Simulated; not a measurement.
**YbI2 (P-3m1): phonon inputs changed**

Which inputs matter for the phonons of YbI2 (P-3m1), and which break the run?

Main program and level: unnamed code; DFT PBEsol+U, scalar-relativistic, plane waves, PAW.

## 1. Starting point

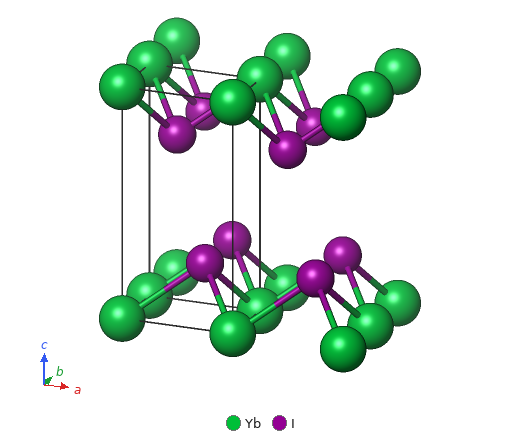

The starting structure, seen slightly off an axis (ytterbium green, iodine purple). 2×2×1 cells are drawn. Bonds to atoms that aren't drawn are left out. Some periodic images of atoms are drawn too.

## 2. Modes at Γ

The cell comes from relaxations at this level that are not shown. The zone centre comes first: it holds the modes that light can see, as far as symmetry allows. The response to a homogeneous field gives the Born charges and the dielectric tensor.

Input file input.yaml:

```yaml
crystal:
  lattice:
    - [4.4168717702, 0.0, 0.0]
    - [-2.2084358851, 3.8251231582, 0.0]
    - [0.0, 0.0, 7.1047133531]
  atoms:
    - { symbol: Yb, position: [0.0, 0.0, 0.0] }
    - { symbol: I, position: [0.3333333333, 0.6666666667, 0.7503025151] }
    - { symbol: I, position: [0.6666666667, 0.3333333333, 0.2496974849] }
kpoints:
  mp_grid: { grid: [6, 6, 4] }
hamiltonian:
  xc: pbesol
  hubbard: { sites: [{ species: Yb, l: f, u_eff: 6.0 }] }
scf:
  occupations: { method: fixed }
  convergence: { dr2_threshold: 1.0e-10 }
output:
  eigenvalues: true
phonons:
  method: dfpt
  dielectric: true
  rigid_motions: translations
```

Command:

```console
$ dft run input.yaml --threads 4 --pin off --max-ram 14336MiB --backend cpu --events-out ev --progress --plain --runs-dir out
```

Numbers of over 12 decimals in the logs are rounded to 6 here.

What it wrote:

```text
Yb: projections on atomic orbitals take those of the free atom [Kr 4d10] 4f14 5s2 5p6 5d0 6s2, of charge +0.00 (hamiltonian.pseudopotentials.projection_atoms); the dataset's partial waves leave at most 1.5e-4 of an orbital's norm unspanned inside its sphere
I: projections on atomic orbitals take those of the free atom [Kr] 4d10 5s2 5p5, of charge +0.00 (hamiltonian.pseudopotentials.projection_atoms); the dataset's partial waves leave at most 9.4e-6 of an orbital's norm unspanned inside its sphere
Engine: dft, aarch64-unknown-linux-gnu
Pseudopotentials: kind: paw
Pseudopotential: Yb, paw, valence charge 24, recommended cutoff 420 eV (normal), Yb.paw
Pseudopotential: I, paw, valence charge 17, recommended cutoff 420 eV (normal), I.paw
Functional definition: PBEsol
  exchange = pbesol_x
  correlation = pbesol_c
Crystal: 3 atoms, lattice volume = 120.035 Å³
Basis set: ecut = 420 eV, 2333 PW (Γ), exchange–correlation on 60×60×96 points (8 copies of the dense FFT grid, shifted against one another)
Bands: 35, of which v1, the nominal top of the filled ones, is band 29 counted from 1 (28 counted from 0)
Symmetry: 12 space group operations
k-points: 47 of 144 (irreducible under 2 space group operations, time reversal used)
Non-local potential: Yb, projectors of the file, l = 0: 3, l = 1: 2, l = 2: 2, l = 3: 3
Non-local potential: I, projectors of the file, l = 0: 2, l = 1: 2, l = 2: 2, l = 3: 2
PAW form: soft (Blöchl's): semilocal exchange-correlation on the pseudo side does not see the compensation charge
PAW frozen core: Yb, regenerated for the run's functional, and the local potential with it (the file was generated under x = pbe(κ = 0.804, μ = 0.219515), c = pbe(β = 0.066725))
PAW frozen core: I, regenerated for the run's functional, and the local potential with it (the file was generated under x = pbe(κ = 0.804, μ = 0.219515), c = pbe(β = 0.066725))
PAW one-centre angular grid: Yb, 590 points (default); XC on 64 Gauss nodes
PAW one-centre angular grid: I, 590 points (default); XC on 64 Gauss nodes
Initial density: superposition of atomic densities (chi_scale 0.1, normalization cell)
Initial wavefunctions: pseudopotential atomic-orbital guess
Functional: x = pbesol(κ = 0.804, μ = 0.123457), c = pbesol(β = 0.046)
iter 1 solved again at ethr=2.39e-3 eV; its pass at ethr=3.10e-3 eV (dr2=1.39e0 eV) is discarded
SCF iter   1: F=—  HF=-28545.805652 eV  |F-HF|=—  |Δ(HF+E_count)|=         —  Δρ=3.25e-2  dr2=1.40e0  ethr=2.39e-3  ⟨swp⟩=1.0  Hψ=7370  notcnv=0  defer=98
preconditioner: auto → Resta (q_TF=auto, 2.417 Å⁻¹)  ε∞=5.8  [insulator: Δε(μ)=3.261 eV  Ē_g=8.442 eV  n_scr=34 (ndim 8)  ℏωp=18.6 eV  f_vac=0.138  ε∞_Penn≈5.8]
SCF iter   2: F=—  HF=-28545.702685 eV  |F-HF|=—  |Δ(HF+E_count)|=   1.03e-1  Δρ=1.19e-2  dr2=1.71e-1  ethr=2.39e-3  ⟨swp⟩=3.4  Hψ=3627  notcnv=0  defer=161
SCF iter   3: F=—  HF=-28545.521836 eV  |F-HF|=—  |Δ(HF+E_count)|=   1.81e-1  Δρ=1.21e-2  dr2=2.29e-1  ethr=2.94e-4  ⟨swp⟩=3.1  Hψ=3992  notcnv=0  defer=176
SCF iter   4: F=—  HF=-28545.478174 eV  |F-HF|=—  |Δ(HF+E_count)|=   4.37e-2  Δρ=3.14e-3  dr2=2.21e-2  ethr=2.94e-4  ⟨swp⟩=2.8  Hψ=3477  notcnv=0  defer=182
SCF iter   5: F=—  HF=-28545.478039 eV  |F-HF|=—  |Δ(HF+E_count)|=   1.35e-4  Δρ=1.29e-3  dr2=3.16e-3  ethr=3.81e-5  ⟨swp⟩=2.5  Hψ=3063  notcnv=0  defer=183
SCF iter   6: F=—  HF=-28545.478207 eV  |F-HF|=—  |Δ(HF+E_count)|=   1.68e-4  Δρ=4.79e-4  dr2=2.92e-4  ethr=5.45e-6  ⟨swp⟩=2.5  Hψ=2420  notcnv=0  defer=183
SCF iter   7: F=—  HF=-28545.478376 eV  |F-HF|=—  |Δ(HF+E_count)|=   1.69e-4  Δρ=9.83e-5  dr2=1.86e-5  ethr=5.04e-7  ⟨swp⟩=2.0  Hψ=2905  notcnv=0  defer=183
SCF iter   8: F=—  HF=-28545.478423 eV  |F-HF|=—  |Δ(HF+E_count)|=   4.76e-5  Δρ=2.93e-5  dr2=1.63e-6  ethr=3.20e-8  ⟨swp⟩=2.3  Hψ=2790  notcnv=0  defer=174
SCF iter   9: F=—  HF=-28545.478428 eV  |F-HF|=—  |Δ(HF+E_count)|=   5.30e-6  Δρ=8.09e-6  dr2=1.76e-7  ethr=2.80e-9  ⟨swp⟩=2.0  Hψ=2341  notcnv=0  defer=123
[...]
SCF iter  11: F=—  HF=-28545.478429 eV  |F-HF|=—  |Δ(HF+E_count)|=   3.53e-8  Δρ=8.50e-7  dr2=1.29e-9  ethr=2.95e-11  ⟨swp⟩=2.4  Hψ=2799  notcnv=0  defer=127
SCF iter  12: F=—  HF=-28545.478429 eV  |F-HF|=—  |Δ(HF+E_count)|=  7.68e-10  Δρ=2.87e-7  dr2=1.52e-10  ethr=2.22e-12  ⟨swp⟩=2.1  Hψ=2897  notcnv=0  defer=128
SCF iter  13: F=-28545.478429 eV  HF=-28545.478429 eV  |F-HF|=7.28e-12  |Δ(HF+E_count)|=  1.89e-10  Δρ=6.44e-8  dr2=7.11e-12  ethr=1.00e-12  ⟨swp⟩=16.5  Hψ=12539  notcnv=0
SCF 1 converged in 13 iterations: F = -28545.478429 eV  dr2 = 7.11e-12
  greatest PAW one-centre occupation: 0.999 electrons in one spin orbital (limit 2), on the I atom at site 2 (counted from 0), in its partial waves of l = 2
NSCF: frozen V_eff on 24 k-points
NSCF: frozen V_eff on 24 k-points
DFPT response loops at q = (0, 0, 0) (fractional): preconditioner auto → none (the input reference at scf.mixing.eps_inf says where Resta's filter doesn't serve); β = 0.50; Anderson in place of MSR1
DFPT response loops at Γ: preconditioner auto → none (the input reference at scf.mixing.eps_inf says where Resta's filter doesn't serve); β = 0.50; Broyden in place of MSR1
── the response to a field inside a basis, on 6×6×4 k-points: an SCF that follows is theirs, and a resumed run solves both again ──
Bands: 30, of which v1, the nominal top of the filled ones, is band 29 counted from 1 (28 counted from 0)
k-points: 42 of 144 (irreducible under 4 space group operations)
Initial density: handed on by an earlier stage of this run
Initial wavefunctions: pseudopotential atomic-orbital guess (no wavefunctions were taken with the density)
Eigensolver: Dense (42 Hₖ)
SCF iter   1: F=—  HF=-28545.466712 eV  |F-HF|=—  |Δ(HF+E_count)|=         —  Δρ=1.23e-4  dr2=3.54e-6  ethr=1.00e-1
preconditioner: auto → Resta (q_TF=auto, 2.417 Å⁻¹)  ε∞=5.7  [insulator: Δε(μ)=3.050 eV  Ē_g=9.424 eV  n_scr=34 (ndim 8)  ℏωp=20.3 eV  f_vac=0.170  ε∞_Penn≈5.7]
SCF iter   2: F=—  HF=-28545.466714 eV  |F-HF|=—  |Δ(HF+E_count)|=   2.46e-6  Δρ=6.41e-5  dr2=1.05e-6  ethr=6.10e-9
SCF iter   3: F=—  HF=-28545.466716 eV  |F-HF|=—  |Δ(HF+E_count)|=   1.24e-6  Δρ=1.11e-5  dr2=1.25e-7  ethr=1.81e-9
SCF iter   4: F=—  HF=-28545.466716 eV  |F-HF|=—  |Δ(HF+E_count)|=   1.37e-8  Δρ=5.39e-6  dr2=3.34e-8  ethr=2.16e-10
SCF iter   5: F=—  HF=-28545.466716 eV  |F-HF|=—  |Δ(HF+E_count)|=   1.71e-8  Δρ=1.53e-6  dr2=3.93e-9  ethr=5.76e-11
SCF iter   6: F=—  HF=-28545.466716 eV  |F-HF|=—  |Δ(HF+E_count)|=   3.25e-9  Δρ=7.20e-7  dr2=9.72e-10  ethr=6.78e-12
SCF iter   7: F=-28545.466716 eV  HF=-28545.466716 eV  |F-HF|=7.28e-11  |Δ(HF+E_count)|=   1.61e-9  Δρ=1.58e-7  dr2=5.65e-11  ethr=1.68e-12
SCF 1 converged in 7 iterations: F = -28545.466716 eV  dr2 = 5.65e-11
  greatest PAW one-centre occupation: 0.999 electrons in one spin orbital (limit 2), on the I atom at site 1 (counted from 0), in its partial waves of l = 2
DFPT response loops at Γ: mixed as the last ones told, above
SCF converged after 13 iterations
Free energy (F): -28545.478429 eV
Harris-Foulkes:  -28545.478429 eV  (|F-HF|=7.28e-12)
Internal energy: -28545.478429 eV  (E = F + TS)
E sigma→0 (E₀):  -28545.478429 eV
Fermi energy:    6.016981 eV
--- Per-component energies (eV) ---
  E_band       = -837.725626
  E_kinetic    = 730.510238
  E_local      = -11887.063738  (includes V_loc(G=0)·N_el)
  E_nonlocal   = 393.946723
  E_hartree    = 5580.257278
  E_xc         = -414.587497
  E_vxc        = -457.295970  (∫ρ·V_xc dr)
  E_hubbard    = 0.060043  (on-site DFT+U / exact-exchange correction)
  E_vhub       = -41.819764  (the Hubbard potential's part of the band-sum identity)
  E_paw        = -16720.432827  (= ΣΔE_a)
  E_vpaw       = -736.517765  (= ΣTr[D̂ρ^β])
  E_aug_tail   = 0.000016  (compensation charges beyond the density's cutoff)
  E_ewald      = -6230.122145
  E_core_change = 1.953478  (= ΣΔE_core)
  E_smearing   = -0.000000  (= −TS)
  E_closure    = -0.000000  (closes the sum)
  Σ components = -28545.478429   (vs F -28545.478429, Δ=0.00e0)
--- Band table (eV; the first three rows and the last of 47) ---
  k-point 0: bands = [... 25 lower, 5.5669, 5.9819, 5.9819, 6.0170, 9.3639, 10.3656, 10.3656, 10.3898, ... 2 higher]
  k-point 1: bands = [... 25 lower, 5.5669, 5.8235, 5.9561, 5.9561, 9.7089, 10.3279, 10.3279, 10.5463, ... 2 higher]
  k-point 2: bands = [... 25 lower, 5.5669, 5.7235, 5.9309, 5.9309, 9.8178, 10.2916, 10.2916, 10.9208, ... 2 higher]
  k-point 46: bands = [... 25 lower, 5.5531, 5.5640, 5.6210, 5.6477, 9.6914, 10.6435, 11.4181, 11.7523, ... 2 higher]
Occupation matrices written to <dir>
--- Phonons (Γ-DFPT): 4 representative perturbations + reference (Σ response iterations 39) ---
  k mesh reduced under 2 symmetry operations, with k and −k counted as one. Each operation leaves every solved perturbation unchanged. A smaller set is not considered because the run has a Hubbard term
  ASR residual: 3.293e-5 → 0.000e0 eV/Å²; symmetrization residual: 1.527e-7 eV/Å²
  ASR residual per site (eV/Å²): 2.19e-5 3.29e-5 3.29e-5
  Γ frequencies (cm⁻¹): 0.00 0.00 0.00 73.18 73.18 92.78 93.61 93.61 122.94
  ε∞ (high-frequency dielectric tensor):
        4.312843     0.000000     0.000000
        0.000000     4.312843    -0.000000
        0.000000    -0.000000     3.674372
  ε⁰ (static dielectric tensor: ions relaxed, cell fixed):
        7.143637     0.000000     0.000000
        0.000000     7.143637     0.000000
        0.000000     0.000000     4.206821
  ε⁰ − ε∞ (ionic part):
        2.830794     0.000000     0.000000
        0.000000     2.830794     0.000000
        0.000000     0.000000     0.532450
  softest optical mode at Γ: 73.18 cm⁻¹; the repairs (sum rule, projections) moved no ω² at Γ by more than (0.27 cm⁻¹)²
  Born effective charges Z* (e; rows j = field, columns β = displacement):
    site 0:
         2.49528    0.00000    0.00000
         0.00000    2.49528   -0.00000
         0.00000   -0.00000    1.42126
    site 1:
        -1.24764   -0.00000   -0.00000
        -0.00000   -1.24764    0.00000
        -0.00000    0.00000   -0.71063
    site 2:
        -1.24764   -0.00000   -0.00000
        -0.00000   -1.24764    0.00000
        -0.00000    0.00000   -0.71063
  Z* charge neutrality: 7.994e-3 e pre-enforcement
  solved inside a basis spanned on kpoints, on 6×6×4 k-points, its susceptibility summed on 10×10×6: ε∞ is read to err by 1.2e-2, Z* by 2.9e-2 e (field_mesh: kpoints solves on kpoints); Z* is corrected for what the basis lacks
  optical modes at Γ without the LO–TO term, one row a degenerate level:
      ω (cm⁻¹)  modes    IR ((D/Å)²/amu)
         73.18      2             0.0000
         92.78      1             0.0000
         93.61      2             2.7922
        122.94      1             0.4529
  optical modes at Γ + LO–TO along q̂ = [1.0000, 0.0000, 0.0000]:
      ω (cm⁻¹)  modes    IR ((D/Å)²/amu)
         73.18      2             0.0000
         92.78      1             0.0000
         93.61      1             1.3961
        120.48      1             1.3961
        122.94      1             0.4529
  optical modes at Γ + LO–TO along q̂ = [0.0000, 1.0000, 0.0000]:
      ω (cm⁻¹)  modes    IR ((D/Å)²/amu)
         73.18      2             0.0000
         92.78      1             0.0000
         93.61      1             1.3961
        120.48      1             1.3961
        122.94      1             0.4529
  optical modes at Γ + LO–TO along q̂ = [0.0000, 0.0000, 1.0000]:
      ω (cm⁻¹)  modes    IR ((D/Å)²/amu)
         73.18      2             0.0000
         92.78      1             0.0000
         93.61      2             2.7922
        131.55      1             0.4529
```

Elapsed: 1.7 min, on 4 threads of Arm Neoverse V1, shared host; peak memory 1.8 GiB.

Numbers from this step:

```
gap on the k-mesh                                       : 2.920 eV
volume per atom                                         : 40.01 Å³
sum-rule residual before enforcement                    : 3.29e-5 eV/Å²
miss of the charge sum rule                             : 0.007994 e
estimated error of the dielectric tensor                : 0.01202
estimated error of the Born charges                     : 0.02875 e
point group                                             : -3m
highest optical mode at the zone centre (no LO-TO term) : 122.9 cm⁻¹
lowest optical zone-centre mode                         : 73.18 cm⁻¹
mean high-frequency dielectric constant                 : 4.100
largest Born charge (third of the trace)                : 2.137 e
mean static dielectric constant                         : 6.165
top of the zone-centre spectrum with the field          : 131.6 cm⁻¹
```

Without the LO-TO term. Patterns of degenerate modes are one choice out of their space. Modes at Γ, with each element's share of the kinetic energy:

| mode | frequency (cm⁻¹) | symmetry | Yb % | I % |
| --- | --- | --- | --- | --- |
| 1 | 0.0 | acoustic | 41 | 59 |
| 2 | 0.0 | acoustic | 41 | 59 |
| 3 | 0.0 | acoustic | 41 | 59 |
| 4 | 73.2 | Eg | 0 | 100 |
| 5 | 73.2 | Eg | 0 | 100 |
| 6 | 92.8 | A1g | 0 | 100 |
| 7 | 93.6 | Eu | 59 | 41 |
| 8 | 93.6 | Eu | 59 | 41 |
| 9 | 122.9 | A2u | 59 | 41 |

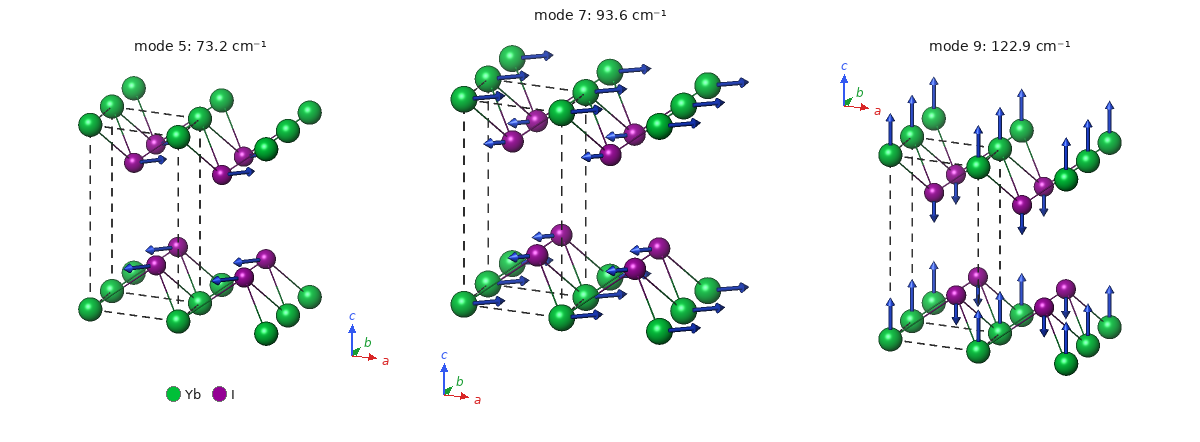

Displacement patterns of modes 5, 7 and 9 at Γ; arrows are exaggerated. Bonds to atoms that aren't drawn are left out. 2×2×1 cells are drawn. Some periodic images of atoms are drawn too.

Before it was imposed, the acoustic sum rule was missed by 3.3e-5 eV/Å² and the charge sum rule by 0.0080 e. Small misses are needed for a sound result but don't prove that mesh and cutoff are converged. The lowest optical mode is real, 73.2 cm⁻¹.

## 3. Response at finite wavevector

Stability and thermal properties need the whole zone. Linear response on a 3×3×2 q mesh gives force constants as far as a supercell of that size would, and the tensors from the zone-centre run are typed in so that the long-range dipole term is interpolated apart.

input.yaml, the sections that differ from step 2:

```yaml
phonons:
  method: dfpt
  qmesh: [3, 3, 2]
  temperatures: { t_max: 1000, t_step: 50 }
  qpath:
    path:
      - [[0.0, 0.0, 0.0], [0.5, 0.0, 0.0], [0.33333333, 0.33333333, 0.0], [0.0, 0.0, 0.0], [0.0, 0.0, 0.5], [0.5, 0.0, 0.5], [0.33333333, 0.33333333, 0.5], [0.0, 0.0, 0.5]]
      - [[0.5, 0.0, 0.5], [0.5, 0.0, 0.0]]
      - [[0.33333333, 0.33333333, 0.5], [0.33333333, 0.33333333, 0.0]]
    npoints: 10
  non_analytic_term:
    high_frequency_dielectric_tensor: [[4.3128, 0.0, 0.0], [0.0, 4.3128, 0.0], [0.0, 0.0, 3.6744]]
    born_effective_charges:
      - { species: Yb, tensor: [[2.4953, 0.0, 0.0], [0.0, 2.4953, 0.0], [0.0, 0.0, 1.4213]] }
      - { species: I, tensor: [[-1.2476, 0.0, 0.0], [0.0, -1.2476, 0.0], [0.0, 0.0, -0.7106]] }
      - { species: I, tensor: [[-1.2476, 0.0, 0.0], [0.0, -1.2476, 0.0], [0.0, 0.0, -0.7106]] }
    source: "zone-centre run at this cell"
# crystal, kpoints, hamiltonian, scf, output: as in step 2
```

What it wrote:

```text
Warning: phonons: the dynamical matrix that this run interpolates holds no multipole term above the dipole-dipole one, and a site of this crystal is no centre of inversion, so its interpolated transverse optical and acoustic branches and sound speeds can stay off near Gamma, and the density of states and the thermodynamics with them. What a run solves at a wave vector of phonons.qpoints, Gamma apart, where the deck admits one, is free of this, and under fd what a larger phonons.supercell samples
[...]
Crystal: 3 atoms, lattice volume = 120.035 Å³
Basis set: ecut = 420 eV, 2333 PW (Γ), exchange–correlation on 60×60×96 points (8 copies of the dense FFT grid, shifted against one another)
Bands: 35, of which v1, the nominal top of the filled ones, is band 29 counted from 1 (28 counted from 0)
Symmetry: 12 space group operations
k-points: 24 of 144
[...]
SCF iter  13: F=-28545.478429 eV  HF=-28545.478429 eV  |F-HF|=7.28e-12  |Δ(HF+E_count)|=  2.47e-10  Δρ=1.27e-7  dr2=1.77e-11  ethr=1.00e-12  ⟨swp⟩=16.1  Hψ=6390  notcnv=0
SCF 1 converged in 13 iterations: F = -28545.478429 eV  dr2 = 1.77e-11
[...]
NSCF: frozen V_eff on 24 k-points
[...]
SCF converged after 13 iterations
Free energy (F): -28545.478429 eV
[...]
Internal energy: -28545.478429 eV  (E = F + TS)
E sigma→0 (E₀):  -28545.478429 eV
Fermi energy:    6.016978 eV
[...]
--- Band table (eV; the first three rows and the last of 24) ---
  k-point 0: bands = [... 25 lower, 5.5669, 5.9819, 5.9819, 6.0170, 9.3639, 10.3656, 10.3656, 10.3898, ... 2 higher]
  k-point 1: bands = [... 25 lower, 5.5669, 5.8235, 5.9561, 5.9561, 9.7089, 10.3279, 10.3279, 10.5463, ... 2 higher]
  k-point 2: bands = [... 25 lower, 5.5669, 5.7235, 5.9309, 5.9309, 9.8178, 10.2916, 10.2916, 10.9208, ... 2 higher]
  k-point 23: bands = [... 25 lower, 5.5397, 5.5596, 5.5859, 5.5859, 10.6418, 10.6418, 10.8556, 12.2827, ... 2 higher]
Occupation matrices written to <dir>
[...]
ASR residual: 1.212e-4 → 0.000e0 eV/Å²; symmetrization residual: 1.526e-7 eV/Å²
  ASR residual per site (eV/Å²): 1.21e-4 3.71e-5 3.71e-5
  Γ frequencies (cm⁻¹): 0.00 0.00 0.00 73.18 73.18 92.78 93.61 93.61 122.94
--- Phonons (arbitrary-q DFPT): 6 irreducible q on the 3×3×2 mesh ---
  q = [0.0000, 0.0000, 0.0000] (star 1, of the zone-centre solve; hermiticity 5.34e-8, symmetrization 5.45e-12): -0.00 0.00 0.00 73.18 73.18 92.78 93.61 93.61 122.94
  q = [0.0000, 0.0000, -0.5000] (star 1, 4 solved perturbations in 114 linear systems a pass and spin channel, the states on 24 of 144 k-point pairs; hermiticity 4.39e-8, symmetrization 8.32e-12): 10.05 10.05 18.28 72.18 72.18 90.42 94.00 94.00 131.92
[...]
sum rule: each row above includes the acoustic sum rule's correction from the zone centre's row sums; it moved no ω² by more than (0.44 cm⁻¹)²
  mesh force constants: q→R imaginary residual 0.00e0; ASR residual 1.212e-4 → 0.000e0 eV/Å²; symmetrization residual 3.553e-15 eV/Å²
  interpolated dispersion: 94 rows × 9 modes
  density of states and harmonic sums: on the 18×18×10 q-mesh, interpolated from the force constants of a 3×3×2 supercell (with the dipole–dipole term of supplied tensors)
  largest difference from the sums on the solved wave vectors: F 5.49e-2 eV, S 6.92e-5 and C_V 1.43e-5 eV/K
  zero-point energy: 0.041357 eV/cell   skipped modes (ω ≤ 0): 3   left out of the sums: 1.03e-4 of the cell's modes: C_V's classical limit lies that fraction below 3 k_B per atom; for a crystal, a wire or a layer, F and S can be off by more, and a phonons.interpolated_qmesh denser along its periods is the remedy for the sampling
```

Elapsed: 6.5 min, on 4 threads; peak memory 3.1 GiB; 24 min of CPU time.

This step gave:

| Item | Value |
| --- | --- |
| sum-rule residual before enforcement | 1.21e-4 eV/Å² |
| lowest frequency on the path | 0 cm⁻¹ |
| highest frequency on the path or at a solved wavevector | 131.9 cm⁻¹ |
| mean frequency | 74.1 cm⁻¹ |
| Debye temperature (second moment) | 149 K |
| logarithmic mean frequency | 65.2 cm⁻¹ |
| lowest mode on the q mesh (acoustic modes at Γ apart) | 10.05 cm⁻¹ |
| zero-point energy per atom | 13.79 meV |
| heat capacity at 300 K | 24.64 J/(mol atoms K) |
| vibrational entropy at 300 K | 54.10 J/(mol atoms K) |
| edges of the widest gap between branches, on path and mesh | 56.9, 71.7 cm⁻¹ |

Frequencies (cm⁻¹) solved at each irreducible wavevector; negative means imaginary. Frequencies by wavevector, by row:

| q in reciprocal lattice units | star | mode 1 | mode 2 | mode 3 | mode 4 | mode 5 | mode 6 | mode 7 | mode 8 | mode 9 |
| --- | --- | --- | --- | --- | --- | --- | --- | --- | --- | --- |
| 0 0 0 | 1 | 0 | 0 | 0 | 73.2 | 73.2 | 92.8 | 93.6 | 93.6 | 122.9 |
| 0 0 -0.5 | 1 | 10.1 | 10.1 | 18.3 | 72.2 | 72.2 | 90.4 | 94 | 94 | 131.9 |
| 0 0.3333 0 | 6 | 24.9 | 32.1 | 51.6 | 71.7 | 82.4 | 88.7 | 95.9 | 102.7 | 120.5 |
| 0 0.3333 -0.5 | 6 | 24.3 | 31.8 | 50 | 72.2 | 83.7 | 88.8 | 95.8 | 103.2 | 117.7 |
| 0.3333 0.3333 0 | 2 | 29.5 | 53.2 | 53.2 | 77.9 | 77.9 | 86.1 | 97.3 | 109.1 | 109.1 |
| 0.3333 0.3333 -0.5 | 2 | 31.1 | 54.3 | 54.3 | 76.2 | 76.2 | 85.5 | 97.8 | 109.7 | 109.7 |

Symmetry leaves 6 wavevectors to solve. The lowest mode among them, the acoustic zeros apart, lies at q = (0, 0, -0.5) and is real, 10.1 cm⁻¹.

(Continued in part 2 of 2.)

[Logs are printed without paths, hosts, clocks, repeated set-up lines and the standing remarks that a program may print on its own settings, such as how far it seeks lower states.]

[Hosts, paths, dates, database ids (printed as entryN), source tags and the programs' standing remarks are cut or masked in the printed files.]
